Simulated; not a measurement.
## SnTe (Fm-3m): free strain along [010] against strain, fitted and tested on a withheld row

The database entry behind the starting cell differs from later determinations by our own check (about 0.3 % short), so it need not match the best structure at ambient conditions.

System: SnTe (Fm-3m), 1 Sn and 1 Te in the cell. From the study “SnTe (Fm-3m): modes against uniaxial strain along [001]”.

Method: DFT LDA, scalar-relativistic, plane waves, PAW; PAW set soft_1. Settings shared by all rows: cutoff 420 eV. Spin-orbit coupling is left out, which can matter for the heavy elements here. The PAW files were made for PBE; the program adapts parts of them to the functional of the run, but their partial waves stay those of PBE, an approximation that was not tested in this session. Only the zone centre was solved, so an instability at another wavevector cannot show here.

Stress is positive in compression; energies are extrapolated to zero smearing, and E0 is that at rest; imaginary frequencies occur in the series; the edges not held and the atoms are relaxed in each cell.

Results; the value marked ? is withheld:

```
strain (%)  free strain along [010] (%)
        -4                       0.0490
        -3                       0.0490
        -2                            ?
        -1                       0.0178
         0                       0.0000
         1                      -0.0211
         2                      -0.0449
         3                      -0.0713
         4                      -0.1001
```

**Question.** Fit the rows given and predict the free strain along [010] at strain = -2 %.

**Law.** A free edge answers a strain in proportion at first, so a cubic holds the ratio and its change. In symbols, y = c0 + c1 x + c2 x² + c3 x³, both in %, with free strain along [010] in %.

**Fit.** Least squares on 8 rows gives c0 = 8.4699e-4, c1 = -0.020688, c2 = -0.0015708 and c3 = 1.2053e-4.

```
strain (%)  computed       fit  computed − fit
        -4    0.0490   0.05075        -0.00175
        -3    0.0490   0.04552         0.00348
        -1    0.0178   0.01984        -0.00204
         0    0.0000   0.00085        -0.00085
         1   -0.0211  -0.02129         0.00019
         2   -0.0449  -0.04585         0.00095
         3   -0.0713  -0.07210         0.00080
         4   -0.1001  -0.09932        -0.00078
```

At zero strain the ratio is −c1 = 0.0207, the Poisson ratio for this pair of directions.

**Prediction.** At strain = -2 % the law predicts 0.03498 %. The computed value is 0.0321 %, 0.00288 below the prediction (8.2 % of it). The row lies between fitted rows, so this is an interpolation. The miss is 1.7 times the rms residual of the fit, 0.00167.

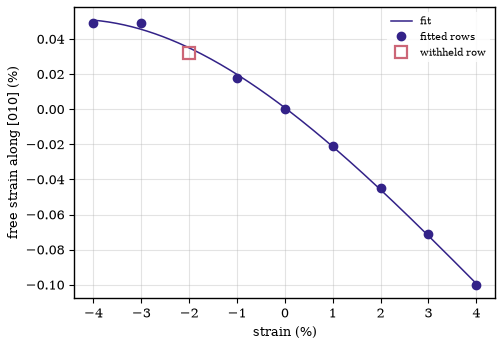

The rows, the fitted law and the withheld row.

Wall times in the study that this comes from, which may hold more runs than are used here (LDA, SnTe, 2 atoms, cutoff 420 eV), all on 4 threads of Arm Neoverse V1, shared host:

| run | k-mesh | runs | wall time |
| --- | --- | --- | --- |
| cell relaxation | 10×10×10 | 1 | 4.5 s |
| cell relaxation | 12×12×12 | 9 | 5.9 to 13 s each |
| DFPT phonons | 12×12×12 | 9 | 15 to 37 s each |

[Logs are printed without paths, hosts, clocks, repeated set-up lines and the standing remarks that a program may print on its own settings, such as how far it seeks lower states.]

[Hosts, paths, dates, database ids (printed as entryN), source tags and the programs' standing remarks are cut or masked in the printed files.]
